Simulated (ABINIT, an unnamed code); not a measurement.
# Excitons of Ag3SI (Pm-3m): kernels and approximations, part 3 of 3

Wanted: excitons and ε₂ of Ag3SI (Pm-3m), with cost.

ABINIT 10.8.3 and the unnamed code; PBEsol and many-body steps on it, plane waves. Known limits of the many-body steps: not at the basis limit; d shell near the gap, gap tends to lie low; no spin-orbit coupling; coarse k mesh; bindings not settled in the k mesh.

So far. Step 8 (Dielectric constant by perturbation theory): The field response gives a mean ε∞ of 8.82, which the model screening below takes as its input. Step 10 (Empty states on the mesh, 4×4×4 mesh, 52 bands): On this mesh the gap is 1.002 eV.

## 12. Empty states on the mesh, 4×4×4 mesh, 52 bands

This step: DFT, PBEsol, plane waves, norm-conserving pseudopotentials.

run.abi reads:

```
acell 3*1.0 Angstrom
rprim 
  4.890000000000 0.000000000000 0.000000000000
  0.000000000000 4.890000000000 0.000000000000
  0.000000000000 0.000000000000 4.890000000000
ntypat 3
znucl 47 16 53
natom 5
typat 1 1 1 2 3
xred 
  0.500000000000 0.500000000000 0.000000000000
  0.000000000000 0.500000000000 0.500000000000
  0.500000000000 0.000000000000 0.500000000000
  0.500000000000 0.500000000000 0.500000000000
  0.000000000000 0.000000000000 0.000000000000
pp_dirpath "pseudos"
pseudos "Ag.upf, S.upf, I.upf"
ecut 37
ngkpt 4 4 4
nshiftk 1
shiftk 0.11 0.21 0.31
kptopt 3
chksymbreak 0
iscf -2
irdden 1
istwfk *1
nband 52
nbdbuf 4
tolwfr 1e-09
nstep 60
prtvol 0
indata_prefix "in"
outdata_prefix "out"
tmpdata_prefix "tmp"
```

Command:

```console
$ OMP_NUM_THREADS=1 mpirun -n 4 abinit run.abi > log
```

Numbers of over 12 decimals in the logs are rounded to 6 here.

Log:

```text
.Version 10.8.3 of ABINIT. v10.8.2 released Aug 2026.

 Symmetries : space group Pm -3 m (#221); Bravais cP (primitive cubic)
[... echo of the input left out ...]
== DATASET  1 ==================================================================
-   mpi_nproc: 4, omp_nthreads: 1 (-1 if OMP is not activated)

--- !DatasetInfo
iteration_state: {dtset: 1, }
dimensions: {natom: 5, nkpt: 64, mband: 52, nsppol: 1, nspinor: 1, nspden: 1, mpw: 8512, }
cutoff_energies: {ecut:  37.0, pawecutdg:  -1.0, }
[...]
0.14861    0.15104    0.15151    0.24549    0.28559    0.28805    0.46064    0.46953
   0.48315    0.48798    0.49442    0.50101    0.53550    0.53920    0.54446    0.56278
   0.57534    0.65074    0.66892    0.67258
 prteigrs : prtvol=0 or 1, do not print more k-points.

== END DATASET(S) ==============================================================
================================================================================

 -outvars: echo values of variables after computation  --------
            nband          52
             nkpt          64
          spgroup         221
 [... the other variables as echoed above ...]

 Calculation completed.
```

Numbers from this step:

```
gap                                                           : 1.002 eV
k of the valence top                                          : 0.0275, -0.4475, -0.4225
k of the conduction bottom                                    : 0.0275, 0.0525, 0.0775
least direct gap                                              : 1.134 eV
k points computed                                             : 64
lowest point of the top converged band, above the valence top : 9.636 eV
```

On this mesh the gap is 1.002 eV.

## 13. Denser, shifted k mesh (4×4×4)

This step: Bethe-Salpeter equation on PBEsol with a scissors shift, plane waves, norm-conserving pseudopotentials.

run.abi: that of step 12 with these lines changed.

```diff
@@ -23,10 +23,23 @@
 chksymbreak 0
-iscf -2
+istwfk *1
+occopt 1
+irdwfk 1
+optdriver 99
+bs_calctype 1
+mbpt_sciss 0.718 eV
+bs_loband 21
+nband 42
+bs_exchange_term 1
+bs_coulomb_term 21
+bs_coupling 0
+bs_algorithm 2
+bs_freq_mesh 0 8 0.05 eV
+zcut 0.15 eV
+ecuteps 3
+ecutwfn 18.5
+inclvkb 2
+mdf_epsinf 8.82
 irdden 1
-istwfk *1
-nband 52
-nbdbuf 4
-tolwfr 1e-09
-nstep 60
-prtvol 0
+bs_haydock_niter 300
+bs_haydock_tol -0.02 0
 indata_prefix "in"
```

Log:

```text
.Version 10.8.3 of ABINIT. v10.8.2 released Aug 2026.

 Symmetries : space group Pm -3 m (#221); Bravais cP (primitive cubic)
[... echo of the input left out ...]
== DATASET  1 ==================================================================
-   mpi_nproc: 4, omp_nthreads: 1 (-1 if OMP is not activated)

--- !DatasetInfo
iteration_state: {dtset: 1, }
dimensions: {natom: 5, nkpt: 64, mband: 42, nsppol: 1, nspinor: 1, nspden: 1, mpw: 3025, }
cutoff_energies: {ecut:  18.5, pawecutdg:  -1.0, }
[...]
0.0500   7.9474   0.0113   6.7848   0.0051   7.4710   0.0074
   0.1000   7.9529   0.0227   6.7873   0.0102   7.4747   0.0148
[...]
0.4000   8.0682   0.1000   6.8386   0.0421   7.5495   0.0619
   0.4500   8.1027   0.1158   6.8534   0.0478   7.5712   0.0705

== END DATASET(S) ==============================================================
================================================================================

 -outvars: echo values of variables after computation  --------
           etotal      0.0000000000E+00
            nband          42
             nkpt          64
          spgroup         221
 [... the other variables as echoed above ...]

 Calculation completed.
```

Numbers from this step:

| Item | Value |
| --- | --- |
| direct gap of the transition levels | 1.851 eV |
| transitions in the window | 6720 |
| Coulomb term of one mesh cell | 0.2372 eV |

## 14. Window without empty bands

run.abi: that of step 13 with these lines changed.

```diff
@@ -18,6 +18,6 @@
 ecut 37
-ngkpt 4 4 4
+ngkpt 2 2 2
 nshiftk 1
-shiftk 0.11 0.21 0.31
-kptopt 3
+shiftk 0 0 0
+kptopt 1
 chksymbreak 0
@@ -29,17 +29,14 @@
 mbpt_sciss 0.718 eV
-bs_loband 21
-nband 42
+bs_loband 32
+nband 35
 bs_exchange_term 1
-bs_coulomb_term 21
+bs_coulomb_term 11
 bs_coupling 0
-bs_algorithm 2
-bs_freq_mesh 0 8 0.05 eV
+bs_algorithm 1
+bs_freq_mesh 0 5 0.05 eV
 zcut 0.15 eV
-ecuteps 3
+ecuteps 3.6
 ecutwfn 18.5
 inclvkb 2
-mdf_epsinf 8.82
-irdden 1
-bs_haydock_niter 300
-bs_haydock_tol -0.02 0
+irdscr 1
 indata_prefix "in"
```

Log:

```text
.Version 10.8.3 of ABINIT. v10.8.2 released Aug 2026.

 Symmetries : space group Pm -3 m (#221); Bravais cP (primitive cubic)
================================================================================
 Values of the parameters that define the memory need of the present run
     intxc =       0    ionmov =       0      iscf =       7    lmnmax =       6
     lnmax =       6     mgfft =      36  mpssoang =       3    mqgrid =    3001
     natom =       5  nloc_mem =       1    nspden =       1   nspinor =       1
    nsppol =       1      nsym =      48    n1xccc =    2501    ntypat =       3
    occopt =       1   xclevel =       2
-    mband =          35        mffmem =           1         mkmem =           1
       mpw =        3016          nfft =       46656          nkpt =           4
================================================================================
  Rough estimation (10% accuracy) of disk space for files :
================================================================================

--------------------------------------------------------------------------------
------------- Echo of variables that govern the present computation ------------
--------------------------------------------------------------------------------
 -outvars: echo values of preprocessed input variables --------
            acell      1.8897261259E+00  1.8897261259E+00  1.8897261259E+00 Bohr

     bs_algorithm           1
     bs_freq_mesh      0.00000000E+00  1.83746611E-01  1.83746611E-03 Hartree
        bs_loband          32
      chksymbreak           0
             ecut      1.85000000E+01 Hartree
          ecuteps      3.60000000E+00 Hartree
          ecutwfn      1.85000000E+01 Hartree
-          fftalg         312
           irdscr           1
[...]
- 16.00000   6.00000  180301                  znucl, zion, pspdat
12 -116133 2 -1 1146                          pspcod,pspxc,lmax,lloc,mmax
     nproj     2     2     2
  pspatm : epsatm=    8.71840686
         --- l  ekb(1:nproj) -->
[...]
pspatm: atomic psp has been read  and splines computed

- I Generated using ONCVPSP code by D. R. Hamann
- 53.00000   7.00000  180301                  znucl, zion, pspdat
12 -116133 2 -1 1182                          pspcod,pspxc,lmax,lloc,mmax
     nproj     2     2     2
  pspatm : epsatm=   18.14238455
         --- l  ekb(1:nproj) -->
[...]
1    4.063749    0.754139
             2    4.149534    0.722940
 pspatm: atomic psp has been read  and splines computed

   7.68587579E+03                                ecore*ucvol(ha*bohr**3)
--------------------------------------------------------------------------------

 ==== K-mesh for the wavefunctions ====
 Number of points in the irreducible wedge :     4
 Reduced coordinates and weights :

     1)     0.00000000E+00  0.00000000E+00  0.00000000E+00       0.12500
     2)     5.00000000E-01  0.00000000E+00  0.00000000E+00       0.37500
     3)     5.00000000E-01  5.00000000E-01  0.00000000E+00       0.37500
[...]
Together with 48 symmetry operations and time-reversal symmetry
 yields     8 points in the full Brillouin Zone.

 ==== Q-mesh for the screening function ====
 Number of points in the irreducible wedge :     4
 Reduced coordinates and weights :

[...]
3)     5.00000000E-01  5.00000000E-01  0.00000000E+00       0.37500
     4)     5.00000000E-01  5.00000000E-01  5.00000000E-01       0.12500

 Together with 48 symmetry operations and time-reversal symmetry
 yields     8 points in the full Brillouin Zone.

--- !ERROR
message: |
    BSp%nbnds cannot be smaller than homo
    while BSp%nbnds = 35 and Dtset%nelect =    70.00

--- !ERROR
message: |
    BSp%nbnds cannot be smaller than homo
    while BSp%nbnds = 35 and Dtset%nelect =    70.00

--- from the log ---
BSp%nbnds cannot be smaller than homo
    while BSp%nbnds = 35 and Dtset%nelect =    70.00
```

The run stopped with an error.

The program's words: BSp%nbnds cannot be smaller than homo while BSp%nbnds = 35 and Dtset%nelect =    70.00

The fault put into this input: window without empty bands.

## 15. The runs together

```csv
run,mesh,transitions,broadening (eV),direct gap (eV),lowest state (eV),binding (eV),mesh cell's term (eV),tallest peak (eV),height
excitons,2×2×2,1008,0.15,1.622,1.503,0.119,0.186,2.45,44.1
triplet (no exchange term),2×2×2,168,0.15,1.622,1.454,0.168,0.186,-,-
beyond Tamm-Dancoff,2×2×2,168,0.15,1.622,1.500,0.122,0.186,2.45,41.2
model screening,2×2×2,1008,0.15,1.622,-,-,0.474,2.20,41.6
"denser, shifted k mesh (4×4×4)",4×4×4,6720,0.15,1.851,-,-,0.237,3.55,12.7
"denser, shifted k mesh (4×4×4)",4×4×4,6720,0.15,1.851,-,-,0.237,3.55,12.7
```

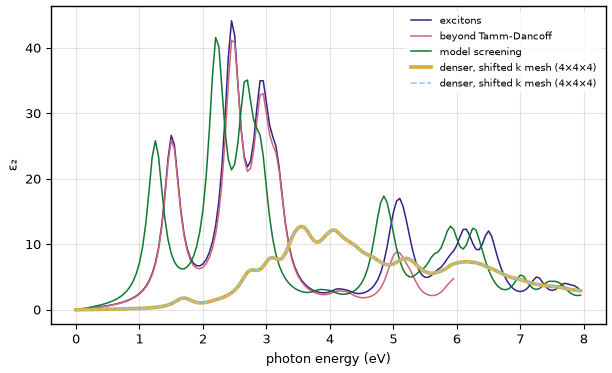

The spectra of the runs.

## 16. Summary of results

```json
{
 "excitons": "lowest state 1.503 eV (not settled in the k mesh)",
 "triplet (no exchange term)": "lowest state 1.454 eV (not settled in the k mesh)",
 "beyond Tamm-Dancoff": "lowest state 1.500 eV (not settled in the k mesh)",
 "model screening": "tallest peak 2.2 eV",
 "denser, shifted k mesh (4×4×4)": "tallest peak 3.5 eV"
}
```

What this shows: On the 2×2×2 mesh the lowest exciton lies at 1.503 eV, 0.119 eV below the direct gap; one cell of the mesh carries a screened Coulomb term of 0.19 eV, so this binding is not shown settled. That state is dark or weak; the first strong one lies at 1.510 eV. Bindings below are those of the lowest state. Triplet (no exchange term), against «excitons (2×2×2)»: the lowest state moves by −0.048 eV (keys changed: bs_loband, nband, bs_exchange_term and bs_freq_mesh). Triplets are dark. Beyond Tamm-Dancoff, against «excitons (2×2×2)»: the lowest state stays within 0.01 eV (keys changed: bs_loband, nband, bs_coupling and bs_freq_mesh). Model screening, against «excitons (2×2×2)»: the tallest peak goes from 2.45 eV to 2.20 eV (keys changed: bs_coulomb_term, bs_algorithm, irdscr, mdf_epsinf, irdden, bs_haydock_niter and bs_haydock_tol). Denser, shifted k mesh (4×4×4), against «model screening (2×2×2)»: the tallest peak goes from 2.20 eV to 3.55 eV (keys changed: ngkpt, shiftk, kptopt, bs_loband, nband, ecuteps and the band window). Denser, shifted k mesh (4×4×4), against «denser, shifted k mesh (4×4×4)»: the tallest peak stays. For «beyond Tamm-Dancoff» the program prints the energy to 0.01 eV alone, so further digits and smaller shifts mean nothing. A rigid shift treats all transitions alike. In the G0W0 table the openings from the upper filled bands to the empty bands at the same k run from +0.40 to +0.94 eV (median +0.90), where the shift is +0.72 eV, so peaks stand off by such differences. Lines within a few meV of each other can be one level split by numerical noise, or distinct levels. Screening is static and electronic alone, and only transitions inside the band window count. The 2×2×2 mesh is coarse for this cell, which bears on the long-range parts of exchange and screening. A d shell, filled or nearly so, lies near the gap. One-shot GW converges very slowly in bands there, not always from below, and on a semilocal start the gap tends to come out low; starts rich in exact exchange can overshoot instead. The many-body steps are scalar-relativistic: spin-orbit coupling is not in them.

[Paths, hosts, dates, memory and timing lines, banners, echoed tables and standing remarks are left out of the program output.]

[Logs are printed without paths, hosts, clocks, repeated set-up lines and the standing remarks that a program may print on its own settings, such as how far it seeks lower states.]

[Runs of the session that timed out or met a known fault of the program may be left out.]

[Hosts, paths, dates, database ids (printed as entryN), source tags and the programs' standing remarks are cut or masked in the printed files.]

[G0W0 gaps are taken among the corrected bands and points alone; a level outside them can change the order at an edge.]

[Where the unnamed code stands beside ABINIT at settings called matched, ABINIT's density can come from a denser mesh and the files from another edition; pairs whose starting gaps differed by over 0.03 eV were left out, so agreement reads better than it is.]
